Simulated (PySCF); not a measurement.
# C8H6FN: NMR shifts and electronic excitations in gas and solvents, part 2 of 2

PySCF 2.14.0. Atoms count from 0. Earlier steps stand in the parts before.

**7. Nuclear shieldings: wB97X-D/pcSseg-1 in chloroform**

The job: settings as JSON, then the geometry in Å.

```
{"job": {"kind": "nmr", "xc": "wB97X-D", "basis": "pcSseg-1", "solvent": "chloroform", "pop": false}, "charge": 0, "multiplicity": 1}
N      3.312239     1.678669    -0.564818
C      2.719167     0.709854    -0.345551
C      1.962641    -0.508080    -0.066017
C      0.470190    -0.264907    -0.002261
C     -0.318588    -0.389031    -1.148736
C     -1.689525    -0.146159    -1.087315
C     -2.290710     0.223621     0.113126
C     -1.491715     0.345784     1.243610
F     -2.053691     0.693160     2.398224
C     -0.123189     0.109206     1.205037
H      2.199185    -1.244905    -0.849534
H      2.328985    -0.926286     0.884771
H      0.142677    -0.676816    -2.096356
H     -2.300436    -0.247080    -1.987049
H     -3.362009     0.416904     0.188882
H      0.461375     0.221847     2.120551
```

Level: GIAO wB97X-D/pcSseg-1 NMR shielding, non-relativistic, IEF-PCM chloroform.

Log:

```text
coarse grid: 14560 points
cycle   1  E = -462.6627705148  dE =  2.017e+00  |g| = 6.663e-01  |ddm| = 3.937e+00
cycle   2  E = -462.6136490230  dE =  4.912e-02  |g| = 8.871e-01  |ddm| = 1.126e+00
cycle   3  E = -462.7626018303  dE = -1.490e-01  |g| = 8.742e-02  |ddm| = 5.741e-01
cycle   4  E = -462.7637615135  dE = -1.160e-03  |g| = 5.735e-02  |ddm| = 9.920e-02
cycle   5  E = -462.7644000426  dE = -6.385e-04  |g| = 1.004e-02  |ddm| = 4.557e-02
cycle   6  E = -462.7644203979  dE = -2.036e-05  |g| = 3.445e-03  |ddm| = 1.221e-02
cycle   7  E = -462.7644231593  dE = -2.761e-06  |g| = 6.178e-04  |ddm| = 3.657e-03
final grid: 144496 points
cycle   8  E = -462.8356109568  dE = -1.770e-04  |g| = 7.028e-03  |ddm| = 6.080e-02
cycle   9  E = -462.8356092394  dE =  1.717e-06  |g| = 8.127e-03  |ddm| = 1.313e-02
cycle  10  E = -462.8356202434  dE = -1.100e-05  |g| = 1.103e-03  |ddm| = 5.253e-03
cycle  11  E = -462.8356204375  dE = -1.941e-07  |g| = 6.828e-04  |ddm| = 1.298e-03
cycle  12  E = -462.8356205340  dE = -9.654e-08  |g| = 1.142e-04  |ddm| = 6.386e-04
cycle  13  E = -462.8356205373  dE = -3.249e-09  |g| = 3.297e-05  |ddm| = 1.262e-04
cycle  14  E = -462.8356205379  dE = -6.345e-10  |g| = 1.391e-05  |ddm| = 7.943e-05
converged SCF energy = -462.8356205379

GIAO shielding tensors (ppm)
atom      isotropic    diamagn.    paramagn.     s11        s22        s33       span
  0 N      -23.827     340.487    -364.313   -184.773   -180.160    293.453    478.226
  1 C       56.585     259.904    -203.319    -62.729    -60.480    292.964    355.693
  2 C      160.802     245.352     -84.550    151.654    152.656    178.096     26.442
  3 C       43.835     262.183    -218.348    -61.627     26.809    166.324    227.951
  4 C       52.331     252.743    -200.412    -52.206     42.794    166.404    218.610
  5 C       46.007     256.075    -210.068    -63.520     27.037    174.503    238.023
  6 C       61.985     257.593    -195.608    -25.309     43.259    168.006    193.315
  7 C       12.629     254.908    -242.279    -80.653     32.166     86.374    167.027
  8 F      299.602     477.981    -178.378    229.361    299.753    369.693    140.332
  9 C       61.009     254.583    -193.574    -22.359     48.506    156.881    179.241
 10 H       27.837      27.117       0.719     23.551     26.794     33.166      9.615
 11 H       27.855      26.957       0.897     23.640     26.924     32.999      9.359
 12 H       23.948      32.458      -8.510     20.222     23.534     28.089      7.867
 13 H       23.629      29.908      -6.280     20.192     24.493     26.202      6.010
 14 H       23.971      28.850      -4.879     20.441     24.753     26.718      6.277
 15 H       24.005      31.611      -7.607     19.977     23.489     28.548      8.571
```

Wall time 67 s (1 thread of Arm Neoverse N1, shared host); peak memory 1.1 GiB.

In short: δ C7 172.6, C3 141.4, C5 139.3, C4 132.9, H13 7.73, H12 7.41 ppm.

**8. TDDFT and polarisability: B3LYP/def2-SVPD**

The job, as its differences from that of step 7:

```diff
@@ -1,2 +1,2 @@
-{"job": {"kind": "nmr", "xc": "wB97X-D", "basis": "pcSseg-1", "solvent": "chloroform", "pop": false}, "charge": 0, "multiplicity": 1}
+{"job": {"kind": "uv", "xc": "B3LYP", "basis": "def2-SVPD", "dynamic": true, "nstates": 6, "ntriplets": 0}, "charge": 0, "multiplicity": 1}
 N      3.312239     1.678669    -0.564818
```

With the program's defaults for keys left out, this is: TDDFT B3LYP/def2-SVPD, vertical, gas phase, core orbitals frozen in the response.

Log:

```text
coarse grid: 14560 points
cycle   1  E = -462.5522101803  dE =  1.524e+00  |g| = 6.199e-01  |ddm| = 1.173e+01
cycle   2  E = -462.3215368519  dE =  2.307e-01  |g| = 1.199e+00  |ddm| = 3.399e+00
cycle   3  E = -462.6268904741  dE = -3.054e-01  |g| = 2.516e-01  |ddm| = 1.689e+00
cycle   4  E = -462.6402929565  dE = -1.340e-02  |g| = 6.417e-02  |ddm| = 4.438e-01
cycle   5  E = -462.6409861278  dE = -6.932e-04  |g| = 2.900e-02  |ddm| = 1.674e-01
cycle   6  E = -462.6412074954  dE = -2.214e-04  |g| = 6.590e-03  |ddm| = 9.219e-02
cycle   7  E = -462.6412177357  dE = -1.024e-05  |g| = 2.225e-03  |ddm| = 2.030e-02
cycle   8  E = -462.6412190001  dE = -1.264e-06  |g| = 4.090e-04  |ddm| = 7.271e-03
final grid: 144496 points
cycle   9  E = -462.7227525044  dE = -4.679e-05  |g| = 5.660e-03  |ddm| = 2.949e-01
cycle  10  E = -462.7227453055  dE =  7.199e-06  |g| = 8.339e-03  |ddm| = 3.643e-02
cycle  11  E = -462.7227597365  dE = -1.443e-05  |g| = 1.295e-03  |ddm| = 1.961e-02
cycle  12  E = -462.7227600505  dE = -3.140e-07  |g| = 4.843e-04  |ddm| = 2.955e-03
cycle  13  E = -462.7227600958  dE = -4.525e-08  |g| = 1.736e-04  |ddm| = 7.674e-04
cycle  14  E = -462.7227601020  dE = -6.275e-09  |g| = 3.747e-05  |ddm| = 4.124e-04
cycle  15  E = -462.7227601023  dE = -2.574e-10  |g| = 1.939e-05  |ddm| = 1.340e-04
converged SCF energy = -462.7227601023

Static polarisability (au): isotropic 94.889, principal 69.427 96.027 119.212

Singlet excitations
state   eV       nm        f      main configurations
  1   5.2230    237.4   0.01700   H->L 0.67, H-1->L+1 0.30
  2   5.9031    210.0   0.00911   H->L+1 0.53, H-1->L 0.44
  3   6.5120    190.4   0.08206   H->L+2 0.64, H-1->L 0.12, H-1->L+1 0.10
  4   6.6524    186.4   0.39644   H->L+1 0.27, H-1->L 0.26, H-1->L+2 0.15
  5   6.7944    182.5   0.31114   H-1->L+1 0.38, H->L+2 0.27, H->L 0.14
  6   6.9844    177.5   0.10801   H-1->L+2 0.76, H->L+3 0.09
```

It took 1.9 min on 1 thread of Arm Neoverse N1, shared host; peak memory 1.1 GiB.

Frontier orbitals and where they lie:

```tsv
orbital	eV	atoms
HOMO−3	-9.30	N0 44 %, C1 33 %, C2 8 %
HOMO−2	-9.28	N0 46 %, C1 35 %, C2 9 %
HOMO−1	-7.76	C9 22 %, C5 20 %, C6 18 %
HOMO	-7.40	C4 24 %, C7 20 %, C6 12 %
LUMO	-1.27	C3 18 %, C6 17 %, C9 17 %
LUMO+1	-0.97	C4 20 %, C7 19 %, C5 12 %
LUMO+2	0.01	C2 17 %, C1 16 %, H10 9 %
```

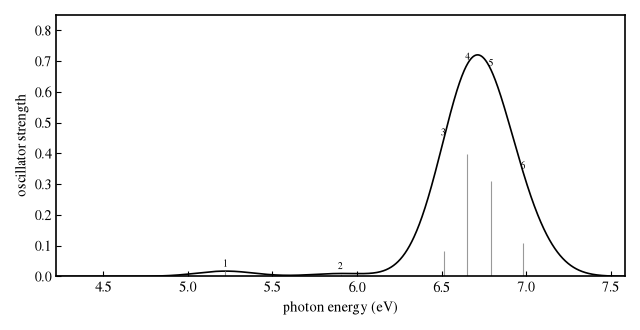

Absorption spectrum from the 6 singlet states computed; above the last one it falls off for lack of states. Lines are broadened to a width of 0.40 eV (Gaussian).

Ground-state properties from the same run:

```tsv
property	computed
dipole moment (D)	3.98
polarisability (Å³)	14.06
HOMO–LUMO gap (eV)	6.13
−ε(HOMO) (eV)	7.40
C6 with itself (au)	3521
```

**9. Ultraviolet spectrum: B3LYP/def2-SVPD in acetone**

The job, as its differences from that of step 8:

```diff
@@ -1,2 +1,2 @@
-{"job": {"kind": "uv", "xc": "B3LYP", "basis": "def2-SVPD", "dynamic": true, "nstates": 6, "ntriplets": 0}, "charge": 0, "multiplicity": 1}
+{"job": {"kind": "uv", "xc": "B3LYP", "basis": "def2-SVPD", "solvent": "acetone", "nstates": 6, "ntriplets": 0}, "charge": 0, "multiplicity": 1}
 N      3.312239     1.678669    -0.564818
```

Method: TDDFT B3LYP/def2-SVPD, vertical, IEF-PCM acetone (non-equilibrium linear response), core orbitals frozen in the response.

Log:

```text
coarse grid: 14560 points
cycle   1  E = -462.5772436289  dE =  1.500e+00  |g| = 5.911e-01  |ddm| = 1.182e+01
cycle   2  E = -462.4270890923  dE =  1.502e-01  |g| = 1.028e+00  |ddm| = 3.040e+00
cycle   3  E = -462.6451968998  dE = -2.181e-01  |g| = 2.040e-01  |ddm| = 1.448e+00
cycle   4  E = -462.6540386777  dE = -8.842e-03  |g| = 5.668e-02  |ddm| = 3.565e-01
cycle   5  E = -462.6546212907  dE = -5.826e-04  |g| = 2.067e-02  |ddm| = 1.271e-01
cycle   6  E = -462.6547260444  dE = -1.048e-04  |g| = 4.417e-03  |ddm| = 7.094e-02
cycle   7  E = -462.6547304815  dE = -4.437e-06  |g| = 1.533e-03  |ddm| = 1.326e-02
final grid: 144496 points
cycle   8  E = -462.7361966448  dE = -4.737e-05  |g| = 5.090e-03  |ddm| = 2.949e-01
cycle   9  E = -462.7361913081  dE =  5.337e-06  |g| = 7.344e-03  |ddm| = 2.836e-02
cycle  10  E = -462.7362026322  dE = -1.132e-05  |g| = 9.172e-04  |ddm| = 1.425e-02
cycle  11  E = -462.7362027945  dE = -1.622e-07  |g| = 2.641e-04  |ddm| = 2.231e-03
cycle  12  E = -462.7362028024  dE = -7.868e-09  |g| = 1.834e-04  |ddm| = 6.161e-04
cycle  13  E = -462.7362028095  dE = -7.195e-09  |g| = 3.322e-05  |ddm| = 3.016e-04
cycle  14  E = -462.7362028098  dE = -2.343e-10  |g| = 1.231e-05  |ddm| = 1.010e-04
converged SCF energy = -462.7362028098

Static polarisability (au): isotropic 128.426, principal 95.237 134.395 155.645

Singlet excitations
state   eV       nm        f      main configurations
  1   5.2311    237.0   0.02217   H->L 0.68, H-1->L+1 0.29
  2   5.8798    210.9   0.01449   H->L+1 0.51, H-1->L 0.45
  3   6.4484    192.3   0.20540   H->L+2 0.31, H-1->L 0.24, H-1->L+1 0.17
  4   6.5029    190.7   0.52797   H-1->L+1 0.24, H->L+1 0.22, H-1->L 0.18
  5   6.7009    185.0   0.21578   H->L+2 0.56, H-1->L+1 0.22
  6   6.9187    179.2   0.03114   H-1->L+2 0.70, H->L+3 0.24
```

Wall time 92 s (1 thread of Arm Neoverse N1, shared host); peak memory 1.1 GiB.

In short: HOMO -7.14 eV, LUMO -0.98 eV; lowest singlet 5.23 eV.

**10. Excited states and response: B3LYP/def2-SVPD in acetonitrile**

The job, as its differences from that of step 9:

```diff
@@ -1,2 +1,2 @@
-{"job": {"kind": "uv", "xc": "B3LYP", "basis": "def2-SVPD", "solvent": "acetone", "nstates": 6, "ntriplets": 0}, "charge": 0, "multiplicity": 1}
+{"job": {"kind": "uv", "xc": "B3LYP", "basis": "def2-SVPD", "solvent": "acetonitrile", "nstates": 6, "ntriplets": 0}, "charge": 0, "multiplicity": 1}
 N      3.312239     1.678669    -0.564818
```

Level: TDDFT B3LYP/def2-SVPD, vertical, IEF-PCM acetonitrile (non-equilibrium linear response), core orbitals frozen in the response.

Log:

```text
coarse grid: 14560 points
cycle   1  E = -462.5780282886  dE =  1.499e+00  |g| = 5.903e-01  |ddm| = 1.182e+01
cycle   2  E = -462.4298582622  dE =  1.482e-01  |g| = 1.023e+00  |ddm| = 3.034e+00
cycle   3  E = -462.6458169547  dE = -2.160e-01  |g| = 2.027e-01  |ddm| = 1.443e+00
cycle   4  E = -462.6545455576  dE = -8.729e-03  |g| = 5.645e-02  |ddm| = 3.547e-01
cycle   5  E = -462.6551241468  dE = -5.786e-04  |g| = 2.049e-02  |ddm| = 1.262e-01
cycle   6  E = -462.6552268070  dE = -1.027e-04  |g| = 4.364e-03  |ddm| = 7.058e-02
cycle   7  E = -462.6552311252  dE = -4.318e-06  |g| = 1.518e-03  |ddm| = 1.309e-02
final grid: 144496 points
cycle   8  E = -462.7366944784  dE = -4.737e-05  |g| = 5.109e-03  |ddm| = 2.950e-01
cycle   9  E = -462.7366891686  dE =  5.310e-06  |g| = 7.360e-03  |ddm| = 2.838e-02
cycle  10  E = -462.7367004984  dE = -1.133e-05  |g| = 9.108e-04  |ddm| = 1.422e-02
cycle  11  E = -462.7367006584  dE = -1.600e-07  |g| = 2.568e-04  |ddm| = 2.226e-03
cycle  12  E = -462.7367006655  dE = -7.063e-09  |g| = 1.830e-04  |ddm| = 6.136e-04
cycle  13  E = -462.7367006726  dE = -7.171e-09  |g| = 3.285e-05  |ddm| = 2.973e-04
cycle  14  E = -462.7367006729  dE = -2.259e-10  |g| = 1.211e-05  |ddm| = 9.937e-05
converged SCF energy = -462.7367006729

Static polarisability (au): isotropic 129.933, principal 96.625 136.154 157.019

Singlet excitations
state   eV       nm        f      main configurations
  1   5.2323    237.0   0.02180   H->L 0.67, H-1->L+1 0.29
  2   5.8808    210.8   0.01453   H->L+1 0.51, H-1->L 0.45
  3   6.4493    192.2   0.19947   H->L+2 0.31, H-1->L 0.23, H-1->L+1 0.17
  4   6.5040    190.6   0.51785   H-1->L+1 0.23, H->L+1 0.23, H-1->L 0.19
  5   6.7019    185.0   0.21501   H->L+2 0.55, H-1->L+1 0.22
  6   6.9160    179.3   0.02982   H-1->L+2 0.69, H->L+3 0.26
```

Run time: 91 s. Hardware: 1 thread of Arm Neoverse N1, shared host; peak memory 1.1 GiB.

In short: HOMO -7.13 eV, LUMO -0.97 eV; lowest singlet 5.23 eV.

**11. Comparing the runs: NMR shifts**

Shifts (ppm) of some atoms, chosen among heavy atoms and hydrogens apart, with basis size and wall time (the measured row can stand on another reference than the computed rows):

```tsv
run	C5	C1	C2	H13	H12	N0	F8	functions	time
PBE0/pcSseg-1 in acetone	138.3	129.3	24.9	7.78	7.49	287.0	-112.5	200	55 s
PBE0/pcSseg-1 in acetonitrile	138.4	129.5	24.9	7.79	7.51	286.3	-112.6	200	51 s
PBE0/pcSseg-1 in chloroform	137.9	127.3	24.9	7.72	7.40	292.1	-111.5	200	51 s
WP04/pcSseg-1 in chloroform	137.0	123.0	26.4	7.39	7.14	277.2	-115.8	200	54 s
wB97X-D/pcSseg-1 in chloroform	139.3	128.7	24.5	7.73	7.41	290.0	-110.1	200	67 s
measured	–	–	–	–	–	–	-112.2	–	–
```

Measured: G. Saielli, R. Bini, A. Bagno, Computational 19F NMR. 2. Organic compounds, RSC Adv. 2014, ESI (exp. from Berger-Braun-Kalinowski 1994 and Everett 1995).

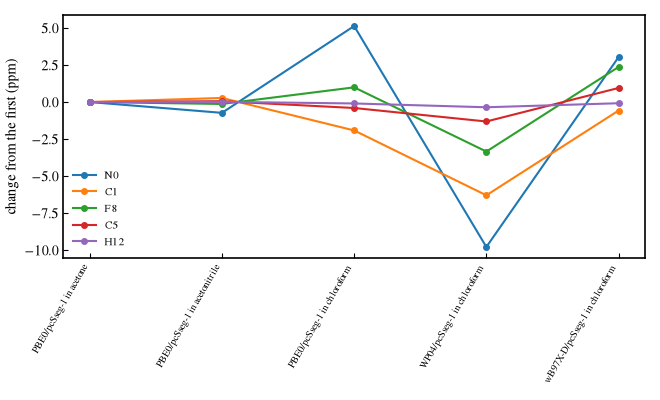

How five of the tabulated atoms move from run to run.

**12. Run by run: electronic excitations**

Excitations and ground-state properties, with basis size and wall time:

```tsv
run	lowest singlet (eV)	brightest (eV)	f	gap (eV)	α (Å³)	μ (D)	functions	time
B3LYP/def2-SVPD	5.22	6.65	0.396	6.13	14.06	3.98	251	1.9 min
B3LYP/def2-SVPD in acetone	5.23	6.50	0.528	6.16	19.03	5.12	251	92 s
B3LYP/def2-SVPD in acetonitrile	5.23	6.50	0.518	6.16	19.25	5.16	251	91 s
```

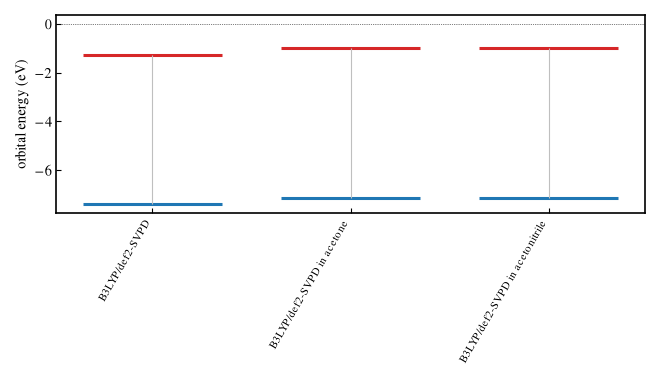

HOMO (blue) and LUMO (red) run by run.

The continuum's effect on the ground state:

```tsv
solvent	ε	polarisation energy (Eh)	μ (D)
acetone	20.49	-0.0164	5.12
acetonitrile	35.69	-0.0172	5.16
```

**13. Summary of results**

The summary covers parts 1 to 2.

```
                                                                       quantity                                                      value
                                                                    point group                                                         C1
                                           rotational constants (main isotopes)                                       2.55, 0.83, 0.70 GHz
                                13C shifts against TMS (PBE0/pcSseg-1, acetone)  171.4, 140.2, 138.3, 132.7, 129.3, 123.7, 122.4, 24.9 ppm
1H shifts against TMS (PBE0/pcSseg-1, acetone, means over atoms taken as alike)                           7.78, 7.49, 7.42, 7.41, 3.71 ppm
                                15N shifts against NH3 (PBE0/pcSseg-1, acetone)                                                  287.0 ppm
                              19F shifts against CFCl3 (PBE0/pcSseg-1, acetone)                                                 -112.5 ppm
                                       measured, and computed on the same scale                                    F8 δ -112.2, -112.5 ppm
                                               lowest singlet (B3LYP/def2-SVPD)                                5.22 eV (237 nm), f = 0.017
                                       brightest single state of those computed                                state 4, 6.65 eV, f = 0.396
                                  range of the shift of N0 (PBE0/pcSseg-1 runs)                                         286.3 to 292.1 ppm
                                                    range of the lowest singlet                                            5.22 to 5.23 eV
```

**Reading.** Over 6 steps the energy fell by 0.215 eV; of the close pairs, C2–C3 changed most, 1.457 to 1.513 Å. No frequency check was run at this level, so the end point may be a saddle. At PBE0/pcSseg-1: The widest tensor belongs to N0: span 468 ppm, with a paramagnetic part of -359 ppm. The one measured 19F shift is missed by -0.3 ppm (computed less measured, unscaled). Vibration and temperature are missing from the calculation, and it holds one conformer, so part of the miss against the measured shifts is not the functional's. NICS(1)zz of -28 ppm above the planar ring from C3 marks a diatropic (aromatic) ring current. The lowest singlet, at 5.22 eV, is HOMO→LUMO 0.67, HOMO−1→LUMO+1 0.30 and is weak; of the 6 states computed, the strongest absorption comes from state 4 at 6.65 eV. At one level, PBE0/pcSseg-1: In ppm, N0 moves most: its shift spreads over 5.9 ppm, from 286.3 (PBE0/pcSseg-1 in acetonitrile) to 292.1 (PBE0/pcSseg-1 in chloroform). The continuum holds electrostatics alone: no hydrogen bonds to the solvent, and the gas-phase geometry is kept.
